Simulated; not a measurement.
# Relaxation around Ti on the Ge site in Ge₃N₄

Ti on the Ge site in Ge₃N₄, a crystal with space group P6₃/m: neutral, in a supercell of 56 atoms. The atoms were relaxed with PBEsol.

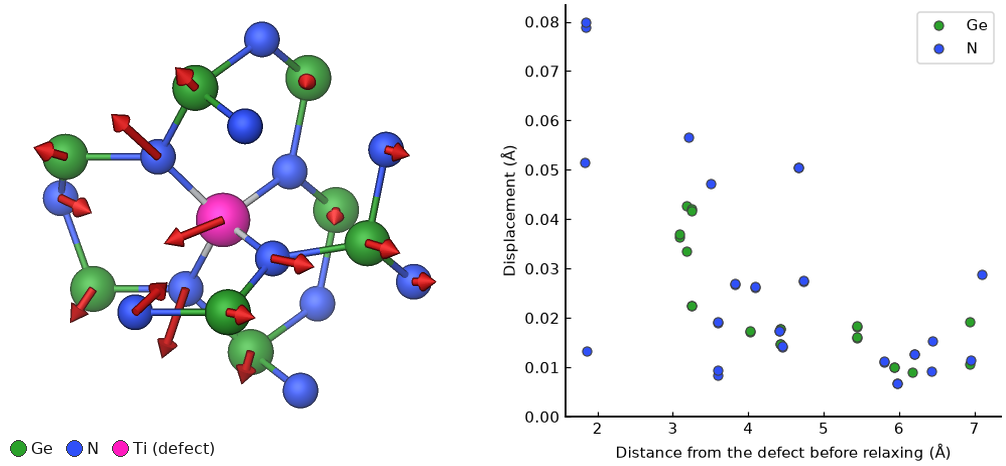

Left: the surroundings of the defect before relaxing, with arrows 19 times as long as the displacements. Right: how far each other atom moves.

The nearest neighbours of the Ti atom are four N. Their distance from it grows from 1.84 to 1.89 Å on average. The largest displacement of another atom is 0.08 Å; beyond 4.0 Å, half the shortest distance between a defect and its periodic image, no atom moves by more than 0.06 Å.

Cost of the run (relaxation of atoms, PBEsol, TiGe23N32, 56 atoms, k-mesh 1×1×1, cutoff 420 eV): 67 s of wall time on 4 threads of Arm Neoverse V1, shared host.
